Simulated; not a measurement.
# Single-point calculation, with input and output: AlRu

AlRu (12 atoms in the cell), computed with DFT PBE, scalar-relativistic, plane waves, PAW, no spin polarisation.

The structure derives from an entry of the Crystallography Open Database. It belongs to a series of runs on one base structure; here: the reference on a denser mesh. Figures and captions count atoms from 1; the log counts them from 0 in places.

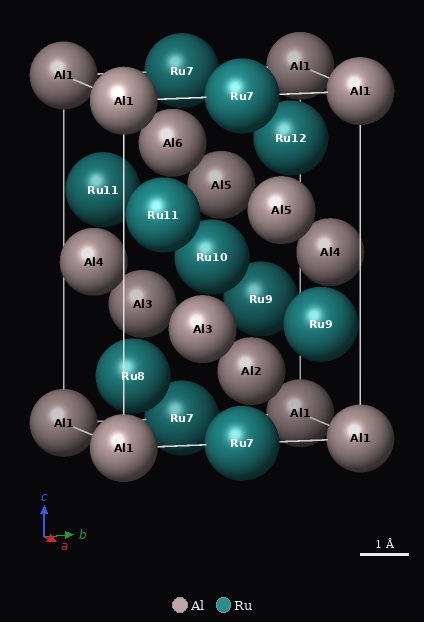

*The structure (spheres-only view of the cell of the calculation, seen slightly off an axis; atoms are numbered from 1 in the order of the input). An atom can appear more than once, as a periodic image.*

**Input**
```yaml
crystal:
  lattice:
    - [4.2484173601, 0.0, 0.0]
    - [0.0, 5.2032273734, 0.0]
    - [0.0, 0.0, 7.3584747195]
  atoms:
    - { symbol: Al, position: [0.0, 0.0, 0.0] }
    - { symbol: Al, position: [0.5, 0.6666666667, 0.1666666667] }
    - { symbol: Al, position: [0.0, 0.3333333333, 0.3333333333] }
    - { symbol: Al, position: [0.5, 0.0, 0.5] }
    - { symbol: Al, position: [0.0, 0.6666666667, 0.6666666667] }
    - { symbol: Al, position: [0.5, 0.3333333333, 0.8333333333] }
    - { symbol: Ru, position: [1.0, 0.5, 1.0] }
    - { symbol: Ru, position: [0.5, 0.1666666667, 0.1666666667] }
    - { symbol: Ru, position: [1.0, 0.8333333333, 0.3333333333] }
    - { symbol: Ru, position: [0.5, 0.5, 0.5] }
    - { symbol: Ru, position: [0.0, 0.1666666667, 0.6666666667] }
    - { symbol: Ru, position: [0.5, 0.8333333333, 0.8333333333] }
basis:
  ecutwfc: 420
kpoints:
  mp_grid: { grid: [12, 12, 12] }
hamiltonian:
  xc: pbe
scf:
  occupations: { method: gaussian, width: 0.1 }
output:
  forces: true
  stress: true
  eigenvalues: true
```

Run as:
```bash
dft run input.yaml --threads 4 --pin off --max-ram 11264MiB --backend cpu --events-out ev --progress --plain --runs-dir out
```

**What the program printed**
```
Engine: dft, x86_64-unknown-linux-gnu
Pseudopotentials: kind: paw
Pseudopotential: Al, paw, valence charge 3, recommended cutoff 420 eV (normal), Al.paw
Pseudopotential: Ru, paw, valence charge 16, recommended cutoff 420 eV (normal), Ru.paw
Functional definition: PBE
  parameter kappa = 0.804
  parameter beta = 0.06672455060314922
  exchange = pbe_x(kappa = kappa, mu = beta*pi^2/3)
  correlation = pbe_c(beta = beta)
Crystal: 12 atoms, lattice volume = 162.663 Å³
Basis set: ecut = 420 eV, 3207 PW (Γ), exchange–correlation on 60×72×100 points (8 copies of the dense FFT grid, shifted against one another)
Bands: 69, of which v1, the nominal top of the filled ones, is band 57 counted from 1 (56 counted from 0)
Symmetry: 24 space group operations
Space group: Pm-3m (ITA 221), of the structure as read, at distance tolerance 5.5e-5 Å
k-points: 518 of 1728
Non-local potential: Al, projectors of the file, l = 0: 2, l = 1: 2, l = 2: 1
Non-local potential: Ru, projectors of the file, l = 0: 3, l = 1: 2, l = 2: 2, l = 3: 1
PAW form: soft (Blöchl's): semilocal exchange-correlation on the pseudo side does not see the compensation charge
PAW one-centre angular grid: Al, 110 points (default); XC on 64 Gauss nodes
PAW one-centre angular grid: Ru, 590 points (default); XC on 64 Gauss nodes
Initial density: superposition of atomic densities (neutral atoms: chi_scale 0, normalization atom), corrected by the library's trained network
Initial wavefunctions: pseudopotential atomic-orbital guess
Functional: x = pbe(κ = 0.804, μ = 0.2195149727645171), c = pbe(β = 0.06672455060314922)
SCF iter   1: F=—  HF=-38504.830044 eV  |F-HF|=—  |Δ(HF+E_count)|=         —  Δρ=3.43e-3  dr2=2.07e-2  ethr=1.77e-3  ⟨swp⟩=6.8  Hψ=135437  notcnv=0  defer=178
preconditioner: auto → Kerker (q_TF=auto, 2.571 Å⁻¹)  [metal: Δε(μ)=0.005 eV  Ē_g=5.808 eV  σ=0.100 eV  W_gap=0.03  n_scr=52 (ndim 8)  ℏωp=23.7 eV  f_vac=0.000  D(μ)=9.98/eV (n_scr^D=110)]
SCF iter   2: F=—  HF=-38504.827817 eV  |F-HF|=—  |Δ(HF+E_count)|=   2.23e-3  Δρ=1.57e-3  dr2=4.23e-3  ethr=1.82e-5  ⟨swp⟩=2.5  Hψ=61516  notcnv=0  defer=250
SCF iter   3: F=—  HF=-38504.827167 eV  |F-HF|=—  |Δ(HF+E_count)|=   6.49e-4  Δρ=2.69e-4  dr2=6.08e-5  ethr=3.71e-6  ⟨swp⟩=2.0  Hψ=50134  notcnv=0  defer=250
SCF iter   4: F=—  HF=-38504.827645 eV  |F-HF|=—  |Δ(HF+E_count)|=   4.78e-4  Δρ=4.91e-5  dr2=5.63e-6  ethr=5.33e-8  ⟨swp⟩=2.6  Hψ=62084  notcnv=0  defer=250
SCF iter   5: F=—  HF=-38504.827644 eV  |F-HF|=—  |Δ(HF+E_count)|=   7.27e-7  Δρ=1.38e-5  dr2=2.99e-7  ethr=4.94e-9  ⟨swp⟩=2.0  Hψ=47535  notcnv=0  defer=250
SCF iter   6: F=-38504.827644 eV  HF=-38504.827644 eV  |F-HF|=7.42e-9  |Δ(HF+E_count)|=   5.59e-8  Δρ=3.62e-6  dr2=1.71e-8  ethr=8.77e-11  ⟨swp⟩=9.3  Hψ=136552  notcnv=0
SCF 1 converged in 6 iterations: F = -38504.827644 eV  dr2 = 1.71e-8
  greatest PAW one-centre occupation: 0.998 electrons in one spin orbital (limit 2), on the Ru atom at site 11 (counted from 0), in its partial waves of l = 0
```

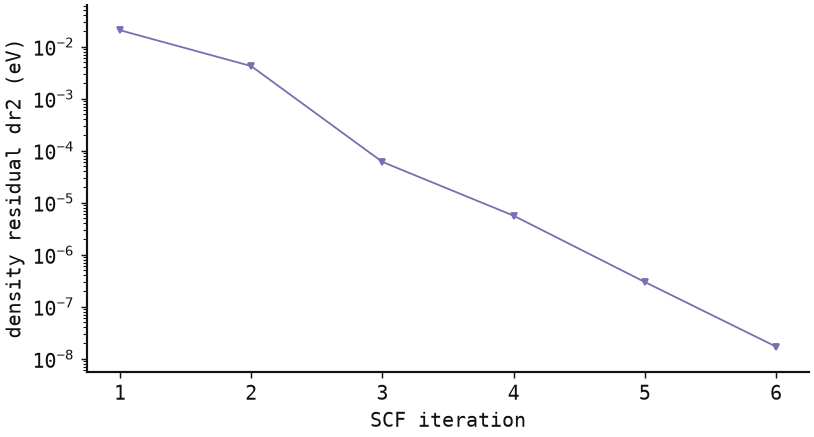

*Convergence of the self-consistent field: density residual dr2 against the SCF iteration.*

The residual falls at every step.

```
SCF converged after 6 iterations
Free energy (F): -38504.827644 eV
Harris-Foulkes:  -38504.827644 eV  (|F-HF|=7.42e-9)
Internal energy: -38504.777834 eV  (E = F + TS)
E sigma→0 (E₀):  -38504.802739 eV
Entropy (-TS):   -0.049810 eV (-4.151 meV/atom)
Fermi energy:    15.878187 eV
--- Per-component energies (eV) ---
  E_band       = -743.784216
  E_kinetic    = 3255.774435
  E_local      = -10859.944406  (includes V_loc(G=0)·N_el)
  E_nonlocal   = 2127.293194
  E_hartree    = 3858.238675
  E_xc         = -1391.926727
  E_vxc        = -1622.459307  (∫ρ·V_xc dr)
  E_paw        = -23575.011258  (= ΣΔE_a)
  E_vpaw       = -1360.913309  (= ΣTr[D̂ρ^β])
  E_aug_tail   = -0.001017  (compensation charges beyond the density's cutoff)
  E_ewald      = -11919.200730
  E_smearing   = -0.049810  (= −TS)
  E_closure    = -0.000000  (closes the sum)
  Σ components = -38504.827644   (vs F -38504.827644, Δ=0.00e0)
--- Forces (eV/Å), atoms counted from 1 ---
  atom   1  Al     0.00000000     0.00000000     0.00000000
  atom   2  Al     0.00000000    -0.00000000     0.00000000
  atom   3  Al     0.00000000     0.00000000     0.00000000
  atom   4  Al     0.00000000     0.00000000     0.00000000
  atom   5  Al     0.00000000     0.00000000     0.00000000
  atom   6  Al     0.00000000    -0.00000000     0.00000000
  atom   7  Ru     0.00000000     0.00000000     0.00000000
  atom   8  Ru    -0.00000000     0.00000000    -0.00000000
  atom   9  Ru    -0.00000000     0.00000000     0.00000000
  atom  10  Ru    -0.00000000     0.00000000     0.00000000
  atom  11  Ru     0.00000000    -0.00000000    -0.00000000
  atom  12  Ru     0.00000000     0.00000000     0.00000000
  max |Σ_I F_I| component: 6.00e-25 eV/Å
--- Stress (GPa, compression-positive) ---
       -0.033564      -0.000000       0.000000
       -0.000000      -0.077238       0.012263
        0.000000       0.012263      -0.056886
  P = ⅓ Tr σ = -0.0559 GPa (-0.559 kbar)
--- Band table (eV; the first three rows and the last of 518) ---
  k-point 0: bands = ["-55.9178", "-55.8995", "-55.8995", "-55.8887", "-55.8852", "-55.8852", "-26.0446", "-26.0446", "-26.0083", "-26.0083", "-25.9893", "-25.9893", "-25.9862", "-25.9862", "-25.9857", "-25.9857", "-25.9029", "-25.9029", "-25.9007", "-25.9007", "-25.8703", "-25.8703", "-25.8695", "-25.8354", "6.2861", "9.0123", "9.0123", "9.9064", "10.4181", "10.4181", "12.2375", "12.2375", "12.2378", "12.2378", "12.3742", "12.3747", "12.4224", "12.4224", "12.8646", "13.1627", "13.1627", "14.1288", "14.1288", "14.5217", "14.5217", "14.7300", "14.7300", "14.8852", "14.8852", "15.2285", "15.2285", "15.3992", "15.3992", "15.3996", "15.3996", "15.5928", "15.5928", "16.0473", "16.0479", "16.0479", "17.3784", "19.0893", "19.0893", "20.9374", "20.9374", "21.0693", "21.0693", "21.0694", "21.0694"]
  k-point 1: bands = ["-55.9177", "-55.9018", "-55.8974", "-55.8887", "-55.8852", "-55.8852", "-26.0442", "-26.0441", "-26.0204", "-26.0017", "-25.9962", "-25.9945", "-25.9940", "-25.9804", "-25.9781", "-25.9700", "-25.9084", "-25.9060", "-25.8979", "-25.8958", "-25.8710", "-25.8705", "-25.8705", "-25.8369", "6.3081", "8.6458", "9.3731", "9.9169", "10.4172", "10.4196", "12.2088", "12.2209", "12.2662", "12.2690", "12.2843", "12.3821", "12.3826", "12.5594", "12.8707", "13.1065", "13.1619", "14.0391", "14.2881", "14.2883", "14.2930", "14.7756", "14.9666", "14.9668", "15.0224", "15.1289", "15.1803", "15.2492", "15.3258", "15.3263", "15.5424", "15.7155", "15.8132", "16.0219", "16.0260", "16.0407", "17.3884", "18.9231", "19.2627", "20.4377", "20.5347", "20.9083", "21.0503", "21.1146", "21.6115"]
  k-point 2: bands = ["-55.9172", "-55.9040", "-55.8953", "-55.8885", "-55.8855", "-55.8855", "-26.0428", "-26.0427", "-26.0304", "-26.0150", "-26.0037", "-26.0017", "-25.9796", "-25.9724", "-25.9701", "-25.9528", "-25.9142", "-25.9118", "-25.8932", "-25.8913", "-25.8753", "-25.8712", "-25.8711", "-25.8414", "6.3740", "8.2852", "9.7128", "9.9477", "10.4093", "10.4270", "12.1236", "12.1972", "12.2331", "12.2784", "12.3607", "12.4054", "12.4060", "12.6579", "12.8825", "13.0205", "13.0895", "13.9865", "14.0157", "14.0365", "14.4878", "14.7435", "14.8231", "14.9990", "15.0952", "15.1669", "15.2720", "15.2727", "15.3607", "15.4296", "15.6753", "15.8684", "15.9460", "15.9617", "16.0206", "16.1194", "17.4239", "18.7589", "19.4496", "19.8261", "20.0125", "20.9194", "21.1524", "21.2069", "21.6455"]
  k-point 517: bands = ["-55.9030", "-55.9030", "-55.8923", "-55.8923", "-55.8923", "-55.8923", "-26.0696", "-26.0696", "-25.9990", "-25.9990", "-25.9990", "-25.9990", "-25.9959", "-25.9959", "-25.9959", "-25.9959", "-25.8926", "-25.8926", "-25.8926", "-25.8926", "-25.8534", "-25.8534", "-25.8526", "-25.8526", "9.8219", "9.8219", "9.8219", "9.8219", "10.1075", "10.1075", "10.4130", "10.4130", "12.3976", "12.3976", "12.3976", "12.3976", "13.1140", "13.1140", "13.1140", "13.1140", "13.1613", "13.1613", "14.1253", "14.1253", "14.1253", "14.1253", "14.2977", "14.2977", "14.2981", "14.2981", "15.1361", "15.1361", "15.1361", "15.1361", "15.1958", "15.1958", "15.1958", "15.1958", "16.2956", "16.2956", "18.1218", "18.1218", "19.2508", "19.2508", "19.2508", "19.2508", "21.3623", "21.3623", "21.3623"]
```

**Results in brief**

| quantity | value |
| --- | --- |
| outcome | converged |
| space group (tolerance 0.01 Å) | Pm-3m (221) |
| electrons treated | 114 |
| free energy | −38504.8276 eV |
| Fermi energy | 15.878 eV |
| gap on the k-point mesh | none (metallic) |
| pressure | −0.06 GPa |
| largest force (length of the vector) | under 0.001 eV/Å |
| hardware | 4 threads of Intel Xeon (Sapphire Rapids), 192 GiB of memory available, shared host |
| wall time | 72 s (CPU time 4.5 min) |
| peak memory | 3.4 GiB |
